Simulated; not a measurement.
# A series of single points on SiC

System: SiC (2 atoms in the cell).
Method: DFT LDA, scalar-relativistic, plane waves, PAW, PAW set soft_1, no spin polarisation.

The 7 runs differ only in the geometry, by an even scaling of the cell at fixed fractional positions. The structure derives from an entry of the Crystallography Open Database.

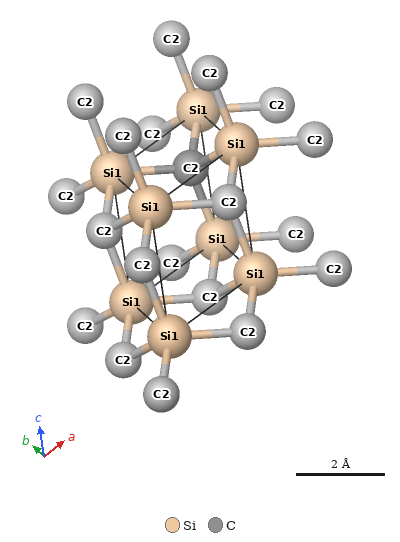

Figure 1. The structure of run 4 (ball-and-stick view of the cell of the calculation, seen slightly off an axis; neighbours outside the cell are drawn fainter; atoms are numbered from 1 in the order of the input).

### Input of run 4
```yaml
crystal:
  lattice:
    - [0.0, 2.164410537, 2.164410537]
    - [2.164410537, 0.0, 2.164410537]
    - [2.164410537, 2.164410537, 0.0]
  atoms:
    - { symbol: Si, position: [0.0023710808, -0.0023710808, 0.0023710808] }
    - { symbol: C, position: [0.7444557653, 0.7555442347, 0.7444557653] }
basis:
  ecutwfc: 520.0
kpoints:
  mp_grid: { grid: [12, 12, 12] }
hamiltonian:
  xc: lda
  pseudopotentials: { kind: paw, paw: { folder: soft_1 } }
scf:
  occupations: { method: gaussian, width: 0.05 }
output:
  forces: true
  stress: true
  eigenvalues: true
```

Command:
```bash
dft run input.yaml --threads 1 --pin off --max-ram 2048MiB --backend cpu --events-out ev --progress --plain --runs-dir out
```

Run 3 differs from it as follows:
```diff
-    - [0.0, 2.164410537, 2.164410537]
-    - [2.164410537, 0.0, 2.164410537]
-    - [2.164410537, 2.164410537, 0.0]
+    - [0.0, 2.1464459295, 2.1464459295]
+    - [2.1464459295, 0.0, 2.1464459295]
+    - [2.1464459295, 2.1464459295, 0.0]
```

### Results, with one run withheld

| run | volume per atom (Å³) | free energy per atom, from the lowest run given (meV) | pressure (GPa) | gap on the mesh (eV) |
| --- | --- | --- | --- | --- |
| 1 | 9.398 | 44.94 | 20.44 | 1.07 |
| 2 | 9.640 | 19.77 | 13.02 | 1.09 |
| 3 | 9.889 | ? | ? | ? |
| 4 | 10.140 | 0.00 | 0.18 | 1.14 |
| 5 | 10.394 | 4.14 | −5.27 | 1.16 |
| 6 | 10.656 | 16.89 | −10.22 | 1.18 |
| 7 | 10.919 | 37.35 | −14.60 | 1.20 |

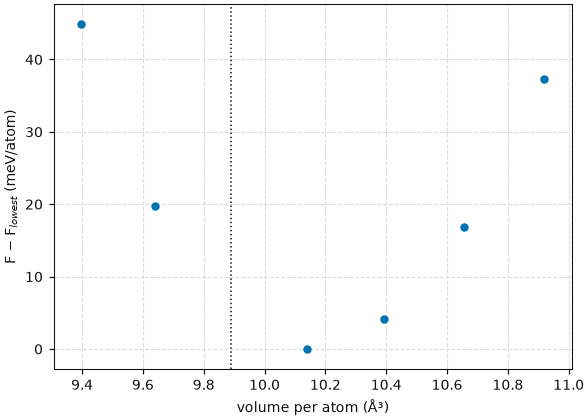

Figure 2. Free energy per atom of the runs given; the dotted line marks run 3.

Fit the runs given and predict run 3.

A cubic polynomial in V^(−2/3) (the Birch–Murnaghan form), fitted to the 6 runs given, misses them by under 0.01 meV per atom. With x = V^(−2/3) − 0.21307 Å⁻², it reads F = 0.028691 − 204.17 x + 3.5983e+05 x² − 1.0042e+05 x³ (meV per atom). At run 3 it gives 4.92 meV per atom, and the run itself gives 4.91. The slope of the fit gives a pressure −dF/dV of 6.23 GPa there, and the run prints 6.23 GPa. The fit has its minimum at 10.147 Å³ per atom, where V d²F/dV² gives 230 GPa. Cell shape and fractional positions are held, so this is the stiffness under even scaling; the relaxed bulk modulus wasn't computed. The gap on the mesh goes, without turning, from 1.07 eV in run 1 to 1.20 eV in run 7; run 3 has 1.12 eV. These are gaps of this functional on this mesh, which can miss the band edges; they aren't the measured gap.

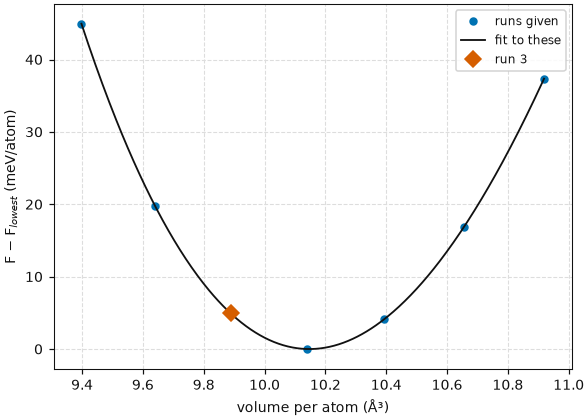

Figure 3. The fit and the withheld run.

### Output, shortened to warnings, some set-up lines, iterations and results (run 3)
```
Warning: [file] the record states the generating functional pbe (its physics header spells it `PBE`), which answers neither for hamiltonian.xc's functional nor for the lda family's — results may be inconsistent (PPs are generated against a specific XC)
Warning: [file] the record states the generating functional pbe (its physics header spells it `PBE`), which answers neither for hamiltonian.xc's functional nor for the lda family's — results may be inconsistent (PPs are generated against a specific XC)
Basis set: ecut = 520 eV, 531 PW (Γ)
Symmetry: 4 space group operations
k-points: 280 of 1728 (time reversal used)
Initial density: superposition of atomic densities (chi_scale 0.1, normalization cell, long waves kept (reshape's long-wave potential 0.00 eV rms))
[...]
SCF iter   1: F=—  HF=-853.861296 eV  |F-HF|=—  |Δ(HF+E_count)|=         —  Δρ=1.47e-1  dr2=5.08e0  ethr=3.10e-3  ⟨swp⟩=6.2  Hψ=19196  notcnv=0
SCF iter   2: F=—  HF=-852.288346 eV  |F-HF|=—  |Δ(HF+E_count)|=    1.57e0  Δρ=5.04e-2  dr2=3.17e-1  ethr=3.10e-3  ⟨swp⟩=3.0  Hψ=7765  notcnv=0
SCF iter   3: F=—  HF=-852.194958 eV  |F-HF|=—  |Δ(HF+E_count)|=   9.34e-2  Δρ=1.91e-2  dr2=3.70e-2  ethr=3.10e-3  ⟨swp⟩=2.3  Hψ=4680  notcnv=0
SCF iter   4: F=—  HF=-852.186365 eV  |F-HF|=—  |Δ(HF+E_count)|=   8.59e-3  Δρ=1.47e-3  dr2=2.08e-4  ethr=4.62e-4  ⟨swp⟩=2.0  Hψ=3364  notcnv=0
SCF iter   5: F=—  HF=-852.186431 eV  |F-HF|=—  |Δ(HF+E_count)|=   6.57e-5  Δρ=1.62e-4  dr2=1.65e-6  ethr=2.60e-6  ⟨swp⟩=2.4  Hψ=3351  notcnv=0
SCF iter   6: F=—  HF=-852.186433 eV  |F-HF|=—  |Δ(HF+E_count)|=   2.07e-6  Δρ=3.02e-5  dr2=8.52e-8  ethr=1.25e-9  ⟨swp⟩=6.8  Hψ=12794  notcnv=0
SCF iter   7: F=-852.186433 eV  HF=-852.186433 eV  |F-HF|=3.39e-10  |Δ(HF+E_count)|=   2.44e-8  Δρ=4.30e-6  dr2=1.44e-9  ethr=1.06e-9  ⟨swp⟩=2.8  Hψ=8004  notcnv=0
SCF 1 converged in 7 iterations: F = -852.186433 eV  dr2 = 1.44e-9
SCF converged after 7 iterations
Free energy (F): -852.186433 eV
Harris-Foulkes:  -852.186433 eV  (|F-HF|=3.39e-10)
Internal energy: -852.186433 eV  (E = F + TS)
E sigma→0 (E₀):  -852.186433 eV
Fermi energy:    10.538320 eV
--- Per-component energies (eV) ---
  E_band       = 30.692249
  E_kinetic    = 135.692937
  E_local      = -94.312392  (includes V_loc(G=0)·N_el)
  E_nonlocal   = 47.741291
  E_hartree    = 31.102398
  E_xc         = -105.680665
  E_vxc        = -109.718373  (∫ρ·V_xc dr)
  E_paw        = -577.802371  (= ΣΔE_a)
  E_vpaw       = -10.915924  (= ΣTr[D̂ρ^β])
  E_aug_tail   = 0.000010  (compensation charges beyond the density's cutoff)
  E_ewald      = -289.074805
  E_core_change = 0.147163  (= ΣΔE_core)
  E_smearing   = -0.000000  (= −TS)
  E_closure    = -0.000000  (closes the sum)
  Σ components = -852.186433   (vs F -852.186433, Δ=0.00e0)
--- Forces (eV/Å), atoms counted from 1 ---
  atom   1  Si    -0.00000000    -0.70736027     0.00000000
  atom   2  C      0.00000000     0.70738021     0.00000000
  max |Σ_I F_I| component: 1.99e-5 eV/Å
--- Stress (GPa, compression-positive) ---
        6.314504       0.000000      -2.791979
       -0.000000       6.055918       0.000000
       -2.791979       0.000000       6.314504
  P = ⅓ Tr σ = 6.2283 GPa (62.283 kbar)
```

The program warns: the PAW datasets were made with another functional.

Time and hardware: 7 timed runs behind this (LDA single point; inputs of 2 atoms) needed 3.2 to 3.4 s of wall time each (median 3.3 s), on one thread of Intel Xeon 6975P-C (Granite Rapids). The hosts were shared, and the program was a development build.
